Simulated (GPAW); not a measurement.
# SrLiAlO3: what the settings do to the optical spectrum, part 2 of 2

How far do the settings move the optical read-outs of SrLiAlO3?

GPAW 26.7.0; DFT, RPBE, plane-wave PAW (GPAW data sets), scalar-relativistic, RPA, optical limit.

So far, electronic dielectric constant ε∞, mean over x, y and z (by symmetry where fewer were run): step 4 (dielectric function, RPA) 3.38.

## (8) Bootstrap kernel with scissors of 1 eV

The bootstrap kernel takes its long-range strength from the dielectric function itself, with no typed parameter.

This step: DFT, RPBE, plane-wave PAW (GPAW data sets), scalar-relativistic, linear-response TDDFT with the bootstrap kernel, optical limit (GPAW 26.7.0).

Contents of df.py:

```python
from gpaw.response.df import DielectricFunction

df = DielectricFunction('full.gpw', frequencies={'type': 'nonlinear', 'domega0': 0.03, 'omega2': 8},
                        ecut=30,
                        eta=0.05,
                        nbands=40,
                        eshift=1,
                        txt='df.txt')
for direction in ['x']:
    df.get_dielectric_function(xc='Bootstrap', direction=direction, filename=f'df_{direction}.csv')
```

Launch:

```bash
OMP_NUM_THREADS=1 python df.py
```

Numbers of over 12 decimals in the logs are rounded to 6 here.

The program printed:

```text
Using integrator: PointIntegrator
NonLinearFrequencyDescriptor(from 0.000 to 59.487 eV, 487 points)
Nonperiodic BCs:  [False False False]
Using integrator: PointIntegrator
NonLinearFrequencyDescriptor(from 0.000 to 59.487 eV, 487 points)
Nonperiodic BCs:  [False False False]

Calculating chi0 body with:
    Ground state adapter containing:
    Number of spins: 1
    Number of kpoints: 384
    Number of irreducible kpoints: 114
    Number of completely occupied states: 16
    Number of partially occupied states: 16

    Linear response parametrization:
    q_c: [0.0, 0.0, 0.0]
[...]
Calculating chi0 optical extensions with:
    Ground state adapter containing:
    Number of spins: 1
    Number of kpoints: 384
    Number of irreducible kpoints: 114
    Number of completely occupied states: 16
    Number of partially occupied states: 16

    Linear response parametrization:
    Number of frequency points: 487
    Planewave cutoff: 30.0
    Number of bands: 40
    Number of planewaves: 31
    Broadening (eta): 0.05
Integrating chi0 head and wings.

Symmetries of q_c:
    Direct symmetries (Uq -> q): 2
    Indirect symmetries (TUq -> q): 2
In total 4 allowed symmetries.

114 groups of equivalent kpoints. 70.3125% reduction.

Integral kind: spectral function wings
```

Run time: 12 s. Hardware: 1 thread of Intel Xeon 6975P-C (Granite Rapids), shared host; peak memory 0.28 GiB.

Read-outs, printed or worked out from the files:

```
electronic dielectric constant ε∞ along x : 3.963
```

The Im ε has structure finer than the step of the table below, so its rows give means over 1 eV, whole bins alone (the curve runs from 0 to 21.6 eV). Peaks (eV: height): base run 4.8: 1.56, 5.3: 2.36, 7.7: 4.08, 8.8: 5.50, 15.1: 3.32; bootstrap kernel with scissors of 1 eV 5.6: 3.92, 6.2: 5.97, 7.4: 5.57, 8.1: 7.20, 8.6: 6.41, 9.7: 6.09, 15.8: 3.02.

The runs together. Table of Im ε by photon energy; means over each step:

```
photon energy (eV)  base run  bootstrap kernel with scissors of 1 eV
                 1   0.00360                                 0.00418
                 2   0.00850                                 0.00950
                 3    0.0188                                  0.0183
                 4     0.216                                  0.0406
                 5      1.41                                   0.590
                 6      1.87                                    3.57
                 7      2.64                                    4.25
                 8      3.66                                    5.35
                 9      4.43                                    5.42
                10      3.02                                    4.26
                11      1.86                                    2.51
                12      1.48                                    1.65
                13      1.59                                    1.48
                14      2.14                                    1.82
                15      2.84                                    2.45
                16      2.11                                    2.62
                17      1.80                                    1.75
                18      1.43                                    1.49
                19      1.16                                    1.19
                20      1.18                                    1.00
                21      1.11                                    1.06
```

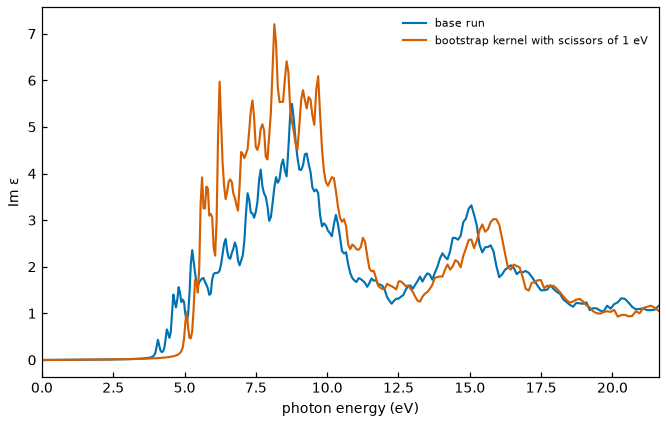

Im ε, plotted against photon energy.

ε∞ along x goes from 3.47 to 3.96, at about the same cost with the bands' step included (this step alone took 12 s, against 11 s). Kernel and scissors change together here, so their effects are mixed. The two runs hold different numbers of directions, so their times don't compare closely.

## (9) Coarser mesh, 6×6×4

The spectrum is a sum over the zone, so the mesh is the first thing to converge.

This step: DFT, RPBE, plane-wave PAW (GPAW data sets), scalar-relativistic, bands at fixed density (GPAW 26.7.0).

Contents of nscf.py:

```python
from ase.dft.bandgap import bandgap
from gpaw import GPAW, FermiDirac

calc = GPAW('gs.gpw').fixed_density(kpts={'size': (6, 6, 4), 'gamma': True}, nbands=46, convergence={'bands': 40},
                                    occupations=FermiDirac(0.001), txt='nscf.txt')
print('gap (eV)', bandgap(calc, output=None)[0])
print('direct gap (eV)', bandgap(calc, direct=True, output=None)[0])
print('top band over the Fermi level (eV)', min(calc.get_eigenvalues(kpt=k)[39] for k in range(len(calc.get_ibz_k_points()))) - calc.get_fermi_level())
calc.write('full.gpw', mode='all')
```

Launch:

```bash
OMP_NUM_THREADS=1 python nscf.py
```

The program printed:

```text
Diagonalizing LCAO Hamiltonian
Converting LCAO to pw mode
convergence criteria:
- Maximum integral of absolute [eigenst]ate change: 4e-08 eV^2 / valence electron
maximum number of iterations: 150

SCF iterations
|iter     |      energy | eigst |  dens |
|iter:   1||             | +3.05 |       |
|iter:   2||             | +1.75 |       |
|iter:   3||             | +0.73 |       |
[...]
|iter:  11||             | -6.75 |       |
|iter:  12||             | -7.37 |       |
|iter:  13||             | -7.97c|       |
SCF steps: 13
  __  _  _
 | _ |_)|_||  |
 |__||  | ||/\| - 26.7.0

Versions:
  Python: 3.12.14
  ASE:    3.29.0
  Numpy:  2.5.5
  Scipy:  1.18.1
  Libxc:  7.0.0

Input parameters:
  mode=PW(ecut=400.0),
  convergence={'bands': 40},
  gpts=array([18, 18, 24]),
  kpts=MonkhorstPack(size=(6, 6, 4), gamma=True),
  maxiter=150,
  nbands=46,
  occupations=Occupations(name='fermi-dirac', width=0.001, fixmagmom=False),
  parallel={},
  xc=XC(name='RPBE')

--- standard output ---
gap (eV) 3.010109
direct gap (eV) 4.064482
top band over the Fermi level (eV) 21.907977
```

Wall time 33 s (1 thread); peak memory 0.21 GiB.

Against step 3 (now k-mesh 6×6×4), the gap on the k-mesh stays at 3.01 eV.

## (10) Dielectric function on the coarser mesh, 6×6×4

This step: DFT, RPBE, plane-wave PAW (GPAW data sets), scalar-relativistic, RPA, optical limit (GPAW 26.7.0).

Contents of df.py:

```python
from gpaw.response.df import DielectricFunction

df = DielectricFunction('full.gpw', frequencies={'type': 'nonlinear', 'domega0': 0.03, 'omega2': 8},
                        ecut=30,
                        eta=0.05,
                        nbands=40,
                        txt='df.txt')
for direction in ['x']:
    df.get_dielectric_function(xc='RPA', direction=direction, filename=f'df_{direction}.csv')
```

Launch:

```bash
OMP_NUM_THREADS=1 python df.py
```

The program printed:

```text
Using integrator: PointIntegrator
NonLinearFrequencyDescriptor(from 0.000 to 58.991 eV, 486 points)
Nonperiodic BCs:  [False False False]
Using integrator: PointIntegrator
NonLinearFrequencyDescriptor(from 0.000 to 58.991 eV, 486 points)
Nonperiodic BCs:  [False False False]

Calculating chi0 body with:
    Ground state adapter containing:
    Number of spins: 1
    Number of kpoints: 144
    Number of irreducible kpoints: 47
    Number of completely occupied states: 16
    Number of partially occupied states: 16

    Linear response parametrization:
    q_c: [0.0, 0.0, 0.0]
[...]
Calculating chi0 optical extensions with:
    Ground state adapter containing:
    Number of spins: 1
    Number of kpoints: 144
    Number of irreducible kpoints: 47
    Number of completely occupied states: 16
    Number of partially occupied states: 16

    Linear response parametrization:
    Number of frequency points: 486
    Planewave cutoff: 30.0
    Number of bands: 40
    Number of planewaves: 31
    Broadening (eta): 0.05
Integrating chi0 head and wings.

Symmetries of q_c:
    Direct symmetries (Uq -> q): 2
    Indirect symmetries (TUq -> q): 2
In total 4 allowed symmetries.

47 groups of equivalent kpoints. 67.361111% reduction.

Integral kind: spectral function wings
```

Elapsed: 6.5 s, on 1 thread; peak memory 0.26 GiB.

Read-outs, printed or worked out from the files:

| Quantity | Value |
| --- | --- |
| electronic dielectric constant ε∞ along x | 3.472 |

The sum runs over mesh points 0.32 Å⁻¹ apart with no interpolation, so peaks are partly noise of the mesh and static values carry its error.

The Im ε has structure finer than the step of the table below, so its rows give means over 2 eV, whole bins alone (the curve runs from 0 to 21.6 eV). Peaks (eV: height): base run 4.8: 1.56, 5.3: 2.36, 7.7: 4.08, 8.8: 5.50, 15.1: 3.32; dielectric function on the coarser mesh, 6×6×4 4.9: 2.06, 7.4: 3.57, 8.0: 4.07, 8.6: 5.32, 9.1: 5.08, 11.6: 2.08, 15.0: 3.19.

The runs together. Table of Im ε by photon energy; means over each step:

```
photon energy (eV)  base run  dielectric function on the coarser mesh, 6×6×4
                 2   0.00906                                         0.00919
                 4     0.420                                           0.410
                 6      1.90                                            1.93
                 8      3.76                                            3.73
                10      3.06                                            3.10
                12      1.53                                            1.50
                14      2.21                                            2.21
                16      2.23                                            2.24
                18      1.44                                            1.44
                20      1.16                                            1.14
```

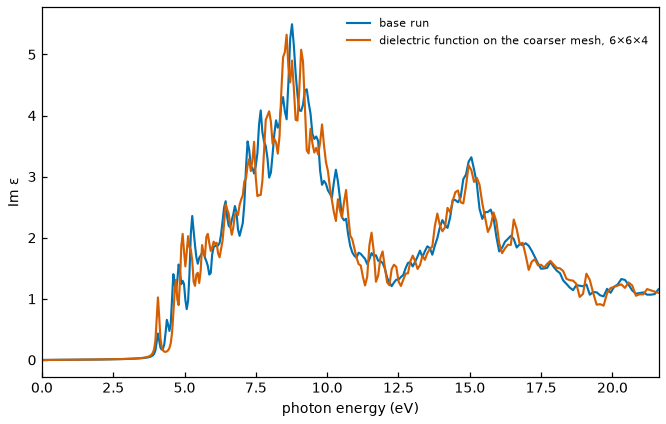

Im ε, plotted against photon energy.

ε∞ along x stays at 3.47, in 44 % of the base run's time with the bands' step included (this step alone took 6.5 s, against 11 s). The two runs hold different numbers of directions, so their times don't compare closely.

## (11) The ladder

Missteps, static runs and runs along another axis are left out of this table.

Times include the step that made the bands; memory is that of the last step alone.

Times are for 1 thread of Intel Xeon 6975P-C (Granite Rapids), shared host. The series side by side:

| no. | run | electronic dielectric constant ε∞ along x | time | memory (GiB) |
| --- | --- | --- | --- | --- |
| 1 | dielectric function, RPA | 3.470 | 89 s | 0.28 |
| 2 | fewer bands | 2.981 | 85 s | 0.28 |
| 3 | scissors of 2 eV | 3.051 | 90 s | 0.28 |
| 4 | bootstrap kernel with scissors of 1 eV | 3.963 | 90 s | 0.28 |
| 5 | dielectric function on the coarser mesh, 6×6×4 | 3.472 | 39 s | 0.26 |

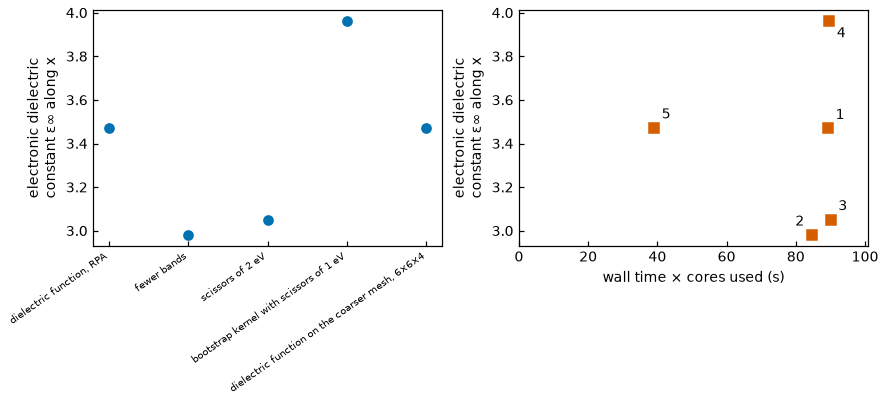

The series as plots; the last panel sets the first result against cost, with the runs numbered as in the table.

## (12) Summary of results

```yaml
electronic_dielectric_constant_eps_infinity_mean_over_x_y_and_z_by_symmetry_where_fewer_were_run_rpa: 3.38
```

**Reading.** ε∞, missteps apart, moves most in “bootstrap kernel with scissors of 1 eV, E ∥ x” (+14 %), “fewer bands, E ∥ x” (-14 %) and “scissors of 2 eV, E ∥ x” (-12 %). It changes by under 1 % in “dielectric function on the coarser mesh, 6×6×4, E ∥ x”. On the mesh the gap is 3.01 eV and the least direct gap 4.06 eV, so on this mesh the band edges lie at different points. Across the runs of step 11 the electronic dielectric constant ε∞ along x runs from 2.98 (fewer bands) to 3.96 (bootstrap kernel with scissors of 1 eV), while the wall time spans a factor of 2.3. In the base spectrum excitons and phonon-assisted transitions are missing; RPBE gaps are as a rule too small, which pulls the onset down and ε∞ up. Long-range and bootstrap kernels model the attraction of electron and hole only roughly. The curves end at 22 eV, about where the summed bands run out. In this version of GPAW the matrix elements of the optical limit are incomplete, which can lower ε − 1 by up to a tenth where first-row anions or d states rule, and shift it by more in d metals. In the base run the sum runs over mesh points 0.22 Å⁻¹ apart with no interpolation, so peaks are partly noise of the mesh and static values carry its error. Besides steps told in other documents, this task had 1 run with a known fault of program or setting; those not told in a step above aren't shown.

[Machine, clock and banner lines and Python warnings are left out of the logs.]

[Logs are printed without paths, hosts, clocks, repeated set-up lines and the standing remarks that a program may print on its own settings, such as how far it seeks lower states.]

[Hosts, paths, dates, database ids (printed as entryN), source tags and the programs' standing remarks are cut or masked in the printed files.]
